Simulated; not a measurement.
# Neighbours in Sr₂SnO₄, shell by shell

Sr₂SnO₄ in the orthorhombic space group Cmce, a = 5.709 Å, b = 12.402 Å and c = 5.836 Å. The picture shows the structure after relaxing cell and atoms with PBEsol.

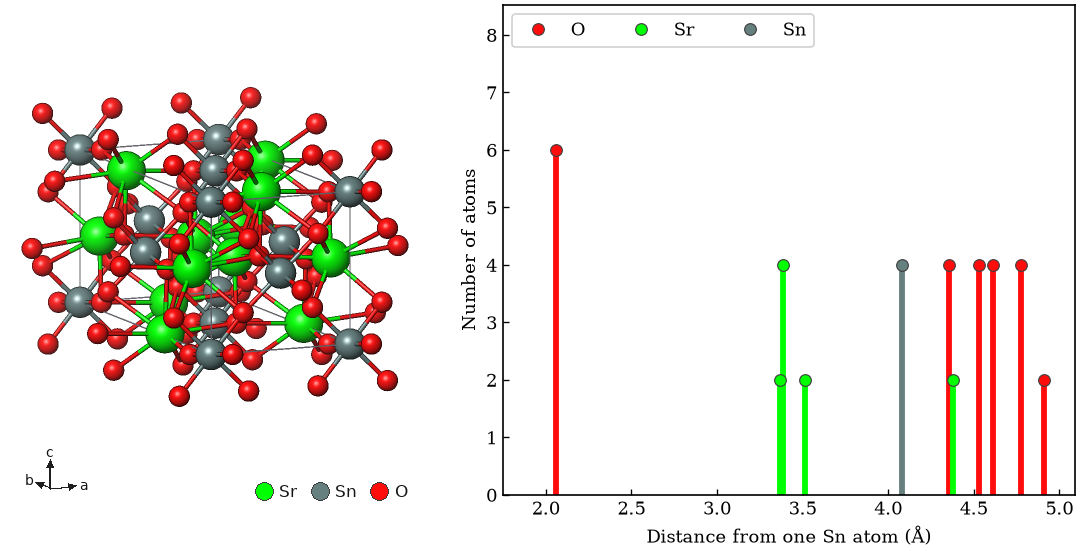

Counting outward from one Sn, the atoms come in shells: 6 O at 2.06 Å, 2 Sr at 3.37 Å, 4 Sr at 3.39 Å and 2 Sr at 3.51 Å. A pair distribution function has its peaks at these distances, each broadened by the atoms' motion. The nearest other Sn atoms lie 4.08 Å away, 1.98 times as far as the first shell.

```
distance (Å)  element  atoms
       2.058        O      6
       3.367       Sr      2
       3.388       Sr      4
       3.515       Sr      2
       4.082       Sn      4
       4.357        O      4
       4.379       Sr      2
       4.531        O      4
       4.611        O      4
       4.776        O      4
       4.908        O      2
```

The structure is taken as given: this run doesn't tell whether it is the form that the compound takes at room conditions.

The run (cell relaxation, PBEsol, Sr2SnO4, 14 atoms, k-mesh 6×6×5, cutoff 420 eV) took 46 s on 4 threads of Intel Xeon Platinum 8488C (Sapphire Rapids), shared host.
